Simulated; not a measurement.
# Sc2Si2O7 (C2/m): the host for defect calculations, part 2 of 2

Aim: the runs on the perfect crystal Sc2Si2O7 (C2/m) that a defect calculation needs first.

Plane-wave PAW DFT, PBEsol; relaxation of the defect-free supercell in its symmetry (the session's first sound run).

So far: The structure; Defect free supercell relaxed in its symmetry.

## (3) Defect free supercell relaxed from displaced atoms

This step: plane-wave PAW DFT, PBEsol; relaxation of the defect-free supercell from random displacements, a test of the host's stability.

Input file pristine.rattled/input.yaml:

```yaml
crystal:
  lattice:
    - [-1.028474967, 8.4892219032, 4.5811432051]
    - [5.4509315024, 0.0, 4.5796669836]
    - [6.4794064694, 8.4892219032, -0.0014762215]
  atoms:
    - { symbol: Sc, position: [0.3452242233, 0.6547757767, 0.3452242233] }
    - { symbol: Sc, position: [0.3452242233, 0.6547757767, 0.8452242233] }
    - { symbol: Sc, position: [0.8452242233, 0.1547757767, 0.3452242233] }
    - { symbol: Sc, position: [0.8452242233, 0.1547757767, 0.8452242233] }
    - { symbol: Sc, position: [0.1547757767, 0.8452242233, 0.1547757767] }
    - { symbol: Sc, position: [0.1547757767, 0.8452242233, 0.6547757767] }
    - { symbol: Sc, position: [0.6547757767, 0.3452242233, 0.1547757767] }
    - { symbol: Sc, position: [0.6547757767, 0.3452242233, 0.6547757767] }
    - { symbol: Si, position: [0.0905907419, 0.3166889756, 0.4094092581] }
    - { symbol: Si, position: [0.0905907419, 0.3166889756, 0.9094092581] }
    - { symbol: Si, position: [0.5905907419, 0.8166889756, 0.4094092581] }
    - { symbol: Si, position: [0.5905907419, 0.8166889756, 0.9094092581] }
    - { symbol: Si, position: [0.4094092581, 0.1833110244, 0.0905907419] }
    - { symbol: Si, position: [0.4094092581, 0.1833110244, 0.5905907419] }
    - { symbol: Si, position: [0.9094092581, 0.6833110244, 0.0905907419] }
    - { symbol: Si, position: [0.9094092581, 0.6833110244, 0.5905907419] }
    - { symbol: O, position: [0.4328715412, 0.3552683751, 0.4083088129] }
    - { symbol: O, position: [0.4328715412, 0.3552683751, 0.9083088129] }
    - { symbol: O, position: [0.9328715412, 0.8552683751, 0.4083088129] }
    - { symbol: O, position: [0.9328715412, 0.8552683751, 0.9083088129] }
    - { symbol: O, position: [0.4083088129, 0.8035512708, 0.4328715412] }
    - { symbol: O, position: [0.4083088129, 0.8035512708, 0.9328715412] }
    - { symbol: O, position: [0.9083088129, 0.3035512708, 0.4328715412] }
    - { symbol: O, position: [0.9083088129, 0.3035512708, 0.9328715412] }
    - { symbol: O, position: [0.0671284588, 0.1447316249, 0.0916911871] }
    - { symbol: O, position: [0.0671284588, 0.1447316249, 0.5916911871] }
    - { symbol: O, position: [0.5671284588, 0.6447316249, 0.0916911871] }
    - { symbol: O, position: [0.5671284588, 0.6447316249, 0.5916911871] }
    - { symbol: O, position: [0.0916911871, 0.6964487292, 0.0671284588] }
    - { symbol: O, position: [0.0916911871, 0.6964487292, 0.5671284588] }
    - { symbol: O, position: [0.5916911871, 0.1964487292, 0.0671284588] }
    - { symbol: O, position: [0.5916911871, 0.1964487292, 0.5671284588] }
    - { symbol: O, position: [0.25, 0.25, 0.25] }
    - { symbol: O, position: [0.25, 0.25, 0.75] }
    - { symbol: O, position: [0.75, 0.75, 0.25] }
    - { symbol: O, position: [0.75, 0.75, 0.75] }
    - { symbol: O, position: [0.3377401409, 0.9408309031, 0.1622598591] }
    - { symbol: O, position: [0.3377401409, 0.9408309031, 0.6622598591] }
    - { symbol: O, position: [0.8377401409, 0.4408309031, 0.1622598591] }
    - { symbol: O, position: [0.8377401409, 0.4408309031, 0.6622598591] }
    - { symbol: O, position: [0.1622598591, 0.5591690969, 0.3377401409] }
    - { symbol: O, position: [0.1622598591, 0.5591690969, 0.8377401409] }
    - { symbol: O, position: [0.6622598591, 0.0591690969, 0.3377401409] }
    - { symbol: O, position: [0.6622598591, 0.0591690969, 0.8377401409] }
basis:
  ecutwfc: 420
  xc_grid: 2
hamiltonian:
  xc: pbesol
kpoints:
  mp_grid: { grid: [1, 1, 1] }
scf:
  occupations: { method: fermi_dirac, width: 0.01 }
  max_iter: 100
  lower_state_search: "off"
output:
  forces: true
relax:
  f_tol: 0.015
  max_steps: 120
  random_displacement: { amplitude: 0.06, seed: 3524 }
checkpoint:
  write: "../pristine.rattled.run"
  compress: false
  write_wavefunctions: false
  write_every: 100000
```

On the command line:

```
$ dft run input.yaml --threads 4 --pin off --max-ram 9420MiB --backend cpu --events-out ev --progress --plain --runs-dir out
```

Numbers of over 12 decimals in the logs are rounded to 6 here.

What it wrote:

```text
[...]
Crystal: 44 atoms, lattice volume = 503.947 Å³
Basis set: ecut = 420 eV, 9853 PW (Γ), exchange–correlation on 144×96×144 points (8 copies of the dense FFT grid, shifted against one another)
Bands: 188, of which v1, the nominal top of the filled ones, is band 144 counted from 1 (143 counted from 0)
Symmetry: 1 space group operations
k-points: 1
[...]
SCF iter   1: F=—  HF=-37635.868664 eV  |F-HF|=—  |Δ(HF+E_count)|=         —  Δρ=1.39e-2  dr2=7.53e-1  ethr=1.77e-3  ⟨swp⟩=6.0  Hψ=729  notcnv=0  defer=26
[...]
SCF iter   7: F=-37635.658718 eV  HF=-37635.658719 eV  |F-HF|=1.06e-6  |Δ(HF+E_count)|=   5.57e-6  Δρ=2.50e-5  dr2=2.59e-6  ethr=1.95e-9  ⟨swp⟩=4.0  Hψ=532  notcnv=0
SCF 1 converged in 7 iterations: F = -37635.658718 eV  dr2 = 2.59e-6
[...]
relax step   1: F+E_penalty+E_count = -37635.65871814 eV  Δ(F+E_penalty+E_count) = +0.000e0 eV  max|allowed force component| = 3.146e0 eV/Å  Δτ_max = 0.0000 Å  (7 SCF iters, dr2 threshold 5.63e-6 eV, accepted)
[...]
relax step   2: F+E_penalty+E_count = -37636.77255189 eV  Δ(F+E_penalty+E_count) = -1.114e0 eV  max|allowed force component| = 2.012e0 eV/Å  Δτ_max = 0.0701 Å  (6 SCF iters, dr2 threshold 1.00e-4 eV, accepted)
relax step   3: F+E_penalty+E_count = -37637.38997102 eV  Δ(F+E_penalty+E_count) = -6.174e-1 eV  max|allowed force component| = 5.638e-2 eV/Å  Δτ_max = 0.0655 Å  (6 SCF iters, dr2 threshold 1.00e-4 eV, accepted)
relax step   4: F+E_penalty+E_count = -37637.38998077 eV  Δ(F+E_penalty+E_count) = -9.745e-6 eV  max|allowed force component| = 5.647e-2 eV/Å  Δτ_max = 0.0000 Å  (4 SCF iters, accepted)
SCF iter   1: F=—  HF=-37637.393988 eV  |F-HF|=—  |Δ(HF+E_count)|=         —  Δρ=1.01e-3  dr2=3.51e-3  ethr=2.88e-5  ⟨swp⟩=3.0  Hψ=345  notcnv=0  defer=39
[...]
SCF iter   7: F=-37637.393197 eV  HF=-37637.393197 eV  |F-HF|=1.08e-8  |Δ(HF+E_count)|=   3.44e-8  Δρ=2.43e-6  dr2=2.88e-8  ethr=3.47e-11  ⟨swp⟩=4.0  Hψ=580  notcnv=0
SCF 5 converged in 7 iterations: F = -37637.393197 eV  dr2 = 2.88e-8
relax step   5: F+E_penalty+E_count = -37637.39319694 eV  Δ(F+E_penalty+E_count) = -3.216e-3 eV  max|allowed force component| = 8.163e-3 eV/Å  Δτ_max = 0.0242 Å  (7 SCF iters, accepted)
SCF converged after 7 iterations
Free energy (F): -37637.393197 eV
[...]
Internal energy: -37637.393197 eV  (E = F + TS)
E sigma→0 (E₀):  -37637.393197 eV
Fermi energy:    8.349290 eV
[...]
--- Forces (eV/Å), atoms counted from 1 ---
  atom   1  Sc     0.00009163     0.00073885     0.00017685
  atom   2  Sc     0.00016943     0.00055759     0.00037172
  atom   3  Sc    -0.00003626     0.00099845    -0.00009257
  atom   4  Sc     0.00010820     0.00094943     0.00006725
  atom   5  Sc     0.00027760    -0.00128574    -0.00038631
  atom   6  Sc     0.00011727    -0.00139738    -0.00038408
  atom   7  Sc     0.00020803    -0.00081983     0.00014683
  atom   8  Sc    -0.00068257    -0.00082698    -0.00005249
  atom   9  Si     0.00741296     0.00001101    -0.00300406
  atom  10  Si     0.00739317    -0.00017311    -0.00195899
  atom  11  Si     0.00769666    -0.00085110    -0.00313137
  atom  12  Si     0.00790182    -0.00038651    -0.00303997
  atom  13  Si    -0.00717537     0.00032319     0.00165526
  atom  14  Si    -0.00816378    -0.00061384     0.00228409
  atom  15  Si    -0.00709159    -0.00040353     0.00285641
  atom  16  Si    -0.00657380     0.00021221     0.00234181
  atom  17  O      0.00145606    -0.00002616    -0.00004348
  atom  18  O      0.00225317    -0.00078454     0.00023228
  atom  19  O      0.00140667    -0.00053513    -0.00098123
  atom  20  O      0.00203267    -0.00048558    -0.00057496
  atom  21  O     -0.00151629    -0.00059230     0.00030136
  atom  22  O     -0.00104091    -0.00196778     0.00095265
  atom  23  O     -0.00150753     0.00024819     0.00046734
  atom  24  O     -0.00150213    -0.00143319     0.00138075
  atom  25  O     -0.00100249     0.00071117     0.00075973
  atom  26  O     -0.00098084     0.00115995     0.00012474
  atom  27  O     -0.00164273     0.00038971     0.00076643
  atom  28  O     -0.00149897     0.00085171     0.00055117
  atom  29  O      0.00153655     0.00067919    -0.00025578
  atom  30  O      0.00089282     0.00014466     0.00013854
  atom  31  O      0.00068566     0.00103704    -0.00042372
  atom  32  O      0.00109198     0.00105449    -0.00107044
  atom  33  O     -0.00066438     0.00241093    -0.00088478
  atom  34  O     -0.00024044     0.00154205    -0.00041656
  atom  35  O      0.00034388     0.00156879     0.00068203
  atom  36  O      0.00028936     0.00019792    -0.00015337
  atom  37  O     -0.00369659    -0.00031555     0.00040918
  atom  38  O     -0.00260702    -0.00000960     0.00018028
  atom  39  O     -0.00304444    -0.00054790    -0.00075745
  atom  40  O     -0.00315616    -0.00017544    -0.00012835
  atom  41  O      0.00200722    -0.00047438     0.00041415
  atom  42  O      0.00361851    -0.00054539     0.00014882
  atom  43  O      0.00287898    -0.00076949     0.00017015
  atom  44  O      0.00191735    -0.00031931     0.00033253
  max |Σ_I F_I| component: 1.72e-4 eV/Å
--- Relaxed structure (5 steps of the walk, 5 accepted, 0 SCFs on fresh bases) ---
  F+E_penalty+E_count = -37637.39319694 eV   max|allowed force component| = 8.163e-3 eV/Å
  atoms:
    - { symbol: Sc, position: [0.344722, 0.655121, 0.344810] }
    - { symbol: Sc, position: [0.344709, 0.655098, 0.844808] }
    - { symbol: Sc, position: [0.844726, 0.155140, 0.344777] }
    - { symbol: Sc, position: [0.844713, 0.155126, 0.844775] }
    - { symbol: Sc, position: [0.154634, 0.845227, 0.154691] }
    - { symbol: Sc, position: [0.154624, 0.845222, 0.654689] }
    - { symbol: Sc, position: [0.654610, 0.345224, 0.154686] }
    - { symbol: Sc, position: [0.654603, 0.345243, 0.654678] }
    - { symbol: Si, position: [0.090208, 0.316731, 0.409133] }
    - { symbol: Si, position: [0.090205, 0.316658, 0.909180] }
    - { symbol: Si, position: [0.590234, 0.816683, 0.409158] }
    - { symbol: Si, position: [0.590257, 0.816647, 0.909177] }
    - { symbol: Si, position: [0.409084, 0.183735, 0.090259] }
    - { symbol: Si, position: [0.409084, 0.183689, 0.590294] }
    - { symbol: Si, position: [0.909105, 0.683693, 0.090278] }
    - { symbol: Si, position: [0.909130, 0.683672, 0.590288] }
    - { symbol: O, position: [0.432004, 0.355441, 0.408269] }
    - { symbol: O, position: [0.432025, 0.355434, 0.908215] }
    - { symbol: O, position: [0.932045, 0.855512, 0.408285] }
    - { symbol: O, position: [0.932051, 0.855493, 0.908247] }
    - { symbol: O, position: [0.408200, 0.804013, 0.432099] }
    - { symbol: O, position: [0.408222, 0.803878, 0.932148] }
    - { symbol: O, position: [0.908174, 0.304045, 0.432077] }
    - { symbol: O, position: [0.908173, 0.303905, 0.932144] }
    - { symbol: O, position: [0.067319, 0.144833, 0.091166] }
    - { symbol: O, position: [0.067317, 0.144844, 0.591109] }
    - { symbol: O, position: [0.567326, 0.644882, 0.091200] }
    - { symbol: O, position: [0.567325, 0.644884, 0.591160] }
    - { symbol: O, position: [0.091094, 0.696430, 0.067386] }
    - { symbol: O, position: [0.091112, 0.696342, 0.567427] }
    - { symbol: O, position: [0.591070, 0.196477, 0.067367] }
    - { symbol: O, position: [0.591088, 0.196441, 0.567370] }
    - { symbol: O, position: [0.249612, 0.250487, 0.249522] }
    - { symbol: O, position: [0.249602, 0.250261, 0.749663] }
    - { symbol: O, position: [0.749580, 0.750184, 0.249691] }
    - { symbol: O, position: [0.749688, 0.750181, 0.749724] }
    - { symbol: O, position: [0.338229, 0.941040, 0.161202] }
    - { symbol: O, position: [0.338278, 0.941005, 0.661154] }
    - { symbol: O, position: [0.838309, 0.441022, 0.161102] }
    - { symbol: O, position: [0.838264, 0.441020, 0.661144] }
    - { symbol: O, position: [0.161011, 0.559351, 0.338416] }
    - { symbol: O, position: [0.161064, 0.559299, 0.838359] }
    - { symbol: O, position: [0.661088, 0.059318, 0.338338] }
    - { symbol: O, position: [0.661035, 0.059317, 0.838376] }
```

Wall time 8.6 s (4 threads of Arm Neoverse V2, shared host); peak memory 0.66 GiB; 31 s of CPU time.

Relaxation path:

| step | energy less that of the first step (eV) | largest force component (eV/Å) |
| --- | --- | --- |
| 1 | 0.0000 | 3.1459 |
| 2 | -1.1138 | 2.0120 |
| 3 | -1.7313 | 0.0564 |
| 4 | -1.7313 | 0.0565 |
| 5 | -1.7345 | 0.0082 |

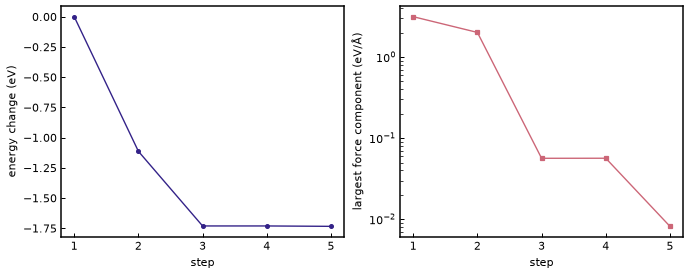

Energy and largest force along the relaxation.

The relaxation ends 39 meV an atom lower than the displaced start, with a largest force component of 0.0082 eV/Å.

## (4) Host on a dense mesh

This step: plane-wave PAW DFT, PBEsol; single point of the defect-free host, a test of the k-point sampling.

System of this step: Sc2Si2O7 (C2/m). The structure is monoclinic, space group C2/m (No. 12). The conventional cell has a = 6.479 Å, b = 8.489 Å, c = 4.695 Å, α = 90.00°, β = 102.67°, γ = 90.00°. Nearest to Sc lie 6 O at 2.07 to 2.17 Å. Nearest to Si lie 4 O at 1.62 to 1.64 Å. O has 1 Si at 1.64 Å and 2 Sc at 2.07 to 2.17 Å nearest. Nearest to O lie 2 Si at 1.62 Å. Nearest to O lie 1 Si at 1.64 Å and 2 Sc at 2.09 Å. Farther neighbours and most contacts between anions are not listed.

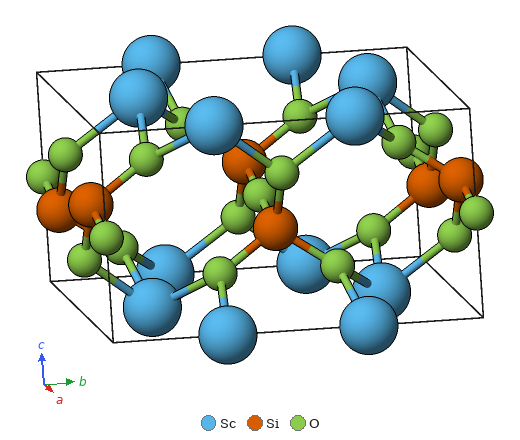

The cell of this step (scandium blue, silicon orange, oxygen green). Some periodic images of atoms are drawn too.

Input file dense/input.yaml:

```yaml
crystal:
  lattice:
    - [3.2397032347, -4.2446109516, -0.0007381108]
    - [3.2397032347, 4.2446109516, -0.0007381108]
    - [-1.028474967, 0.0, 4.5811432051]
  atoms:
    - { symbol: Sc, position: [0.3095515533, 0.6904484467, 0.0] }
    - { symbol: Sc, position: [0.6904484467, 0.3095515533, 0.0] }
    - { symbol: Si, position: [0.2260982336, 0.2260982336, 0.4072797175] }
    - { symbol: Si, position: [0.7739017664, 0.7739017664, 0.5927202825] }
    - { symbol: O, position: [0.9223968339, 0.604757542, 0.7881399163] }
    - { symbol: O, position: [0.395242458, 0.0776031661, 0.2118600837] }
    - { symbol: O, position: [0.0776031661, 0.395242458, 0.2118600837] }
    - { symbol: O, position: [0.604757542, 0.9223968339, 0.7881399163] }
    - { symbol: O, position: [0.0, 0.0, 0.5] }
    - { symbol: O, position: [0.6030907622, 0.6030907622, 0.2785710441] }
    - { symbol: O, position: [0.3969092378, 0.3969092378, 0.7214289559] }
basis:
  ecutwfc: 420
  xc_grid: 2
hamiltonian:
  xc: pbesol
kpoints:
  mp_grid: { grid: [6, 6, 6] }
scf:
  occupations: { method: fermi_dirac, width: 0.01 }
  max_iter: 100
  lower_state_search: "off"
checkpoint:
  write: "../dense.run"
  compress: false
  write_wavefunctions: false
  write_every: 100000
```

What it wrote:

```text
[...]
Crystal: 11 atoms, lattice volume = 125.987 Å³
Basis set: ecut = 420 eV, 2441 PW (Γ), exchange–correlation on 72×72×64 points (8 copies of the dense FFT grid, shifted against one another)
Bands: 47, of which v1, the nominal top of the filled ones, is band 36 counted from 1 (35 counted from 0)
Symmetry: 4 space group operations
[...]
k-points: 68 of 216
[...]
SCF iter   1: F=—  HF=-9409.478558 eV  |F-HF|=—  |Δ(HF+E_count)|=         —  Δρ=1.43e-2  dr2=2.06e-1  ethr=1.77e-3  ⟨swp⟩=6.8  Hψ=13683  notcnv=0  defer=12
[...]
SCF iter   3: F=—  HF=-9409.422348 eV  |F-HF|=—  |Δ(HF+E_count)|=   1.47e-3  Δρ=1.22e-3  dr2=1.39e-3  ethr=1.14e-5  ⟨swp⟩=2.9  Hψ=4811  notcnv=0  defer=200
automatic band count: iteration 3 solves 45 bands in place of 47: the levels show a gap, and the empty bands left out lie too high to hold charge; the band table lists the bands solved (type scf.n_extra_bands for more)
SCF iter   4: F=—  HF=-9409.422421 eV  |F-HF|=—  |Δ(HF+E_count)|=   7.32e-5  Δρ=4.48e-4  dr2=2.07e-4  ethr=1.93e-6  ⟨swp⟩=2.0  Hψ=5585  notcnv=0  defer=200
[...]
SCF iter   8: F=-9409.422297 eV  HF=-9409.422297 eV  |F-HF|=1.03e-8  |Δ(HF+E_count)|=   3.42e-8  Δρ=5.13e-6  dr2=3.22e-8  ethr=1.39e-10  ⟨swp⟩=1.0  Hψ=7918  notcnv=0
SCF 1 converged in 8 iterations: F = -9409.422297 eV  dr2 = 3.22e-8
[...]
SCF converged after 8 iterations
Free energy (F): -9409.422297 eV
[...]
Internal energy: -9409.422297 eV  (E = F + TS)
E sigma→0 (E₀):  -9409.422297 eV
Fermi energy:    8.351096 eV
[...]
```

Run time: 4.6 s. Hardware: 4 threads; peak memory 0.63 GiB; 18 s of CPU time.

## (5) Defect free supercell at the zone centre

System of this step: Sc2Si2O7 (C2/m). The cell holds 44 atoms: 8 Sc, 8 Si and 28 O. Cell: a = 9.701 Å, b = 7.119 Å, c = 10.679 Å, α = 62.3°, β = 50.9°, γ = 77.1°.

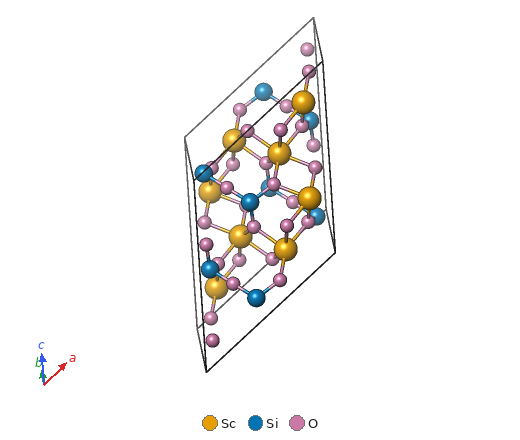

The cell of this step (scandium orange, silicon blue, oxygen pink). Bonds to atoms that aren't drawn are left out.

pristine.sampling_gamma/input.yaml, as its differences from pristine.rattled/input.yaml of step 3:

```diff
@@ -61,10 +61,4 @@
   lower_state_search: "off"
-output:
-  forces: true
-relax:
-  f_tol: 0.015
-  max_steps: 120
-  random_displacement: { amplitude: 0.06, seed: 3524 }
 checkpoint:
-  write: "../pristine.rattled.run"
+  write: "../pristine.sampling_gamma.run"
   compress: false
```

What it wrote:

```text
[...]
Crystal: 44 atoms, lattice volume = 503.947 Å³
Basis set: ecut = 420 eV, 9853 PW (Γ), exchange–correlation on 144×96×144 points (8 copies of the dense FFT grid, shifted against one another)
Bands: 188, of which v1, the nominal top of the filled ones, is band 144 counted from 1 (143 counted from 0)
Symmetry: 16 space group operations
[...]
k-points: 1
[...]
SCF iter   1: F=—  HF=-37637.599217 eV  |F-HF|=—  |Δ(HF+E_count)|=         —  Δρ=1.39e-2  dr2=7.51e-1  ethr=1.77e-3  ⟨swp⟩=6.0  Hψ=785  notcnv=0
[...]
SCF iter   8: F=-37637.389418 eV  HF=-37637.389418 eV  |F-HF|=5.04e-8  |Δ(HF+E_count)|=   2.56e-7  Δρ=3.54e-6  dr2=5.65e-8  ethr=3.47e-11  ⟨swp⟩=2.0  Hψ=431  notcnv=0
SCF 1 converged in 8 iterations: F = -37637.389418 eV  dr2 = 5.65e-8
[...]
SCF converged after 8 iterations
Free energy (F): -37637.389418 eV
[...]
Internal energy: -37637.389418 eV  (E = F + TS)
E sigma→0 (E₀):  -37637.389418 eV
Fermi energy:    8.354104 eV
[...]
```

The job ended after 1.9 s (4 threads; peak memory 0.65 GiB).

## (6) What came out

```yaml
supercell_relaxed_in_its_symmetry_less_the_displaced_and_relaxed_one: 0.000 eV
energy_an_atom_at_the_zone_centre_alone_less_that_on_the_dense_mesh: 0.007 eV
```

**Reading.** Step 3: The energy fell by 1.734 eV from the randomly displaced start; against the sites as typed, O41 ends farthest off, by 0.01 Å, once the mean shift is taken out. The displaced cell ends within 0.01 eV of the symmetric one relaxed in its symmetry, so no lower structure shows in this supercell. All at zero temperature.

[Logs are printed without paths, hosts, clocks, repeated set-up lines and the standing remarks that a program may print on its own settings, such as how far it seeks lower states.]

[Hosts, paths, dates, database ids (printed as entryN), source tags and the programs' standing remarks are cut or masked in the printed files.]

[Runs of the host that timed out are not shown.]

[For some hosts the program warned that the k-mesh of the response run may be too coarse for force constants and the static dielectric constant; such warnings are not always shown.]
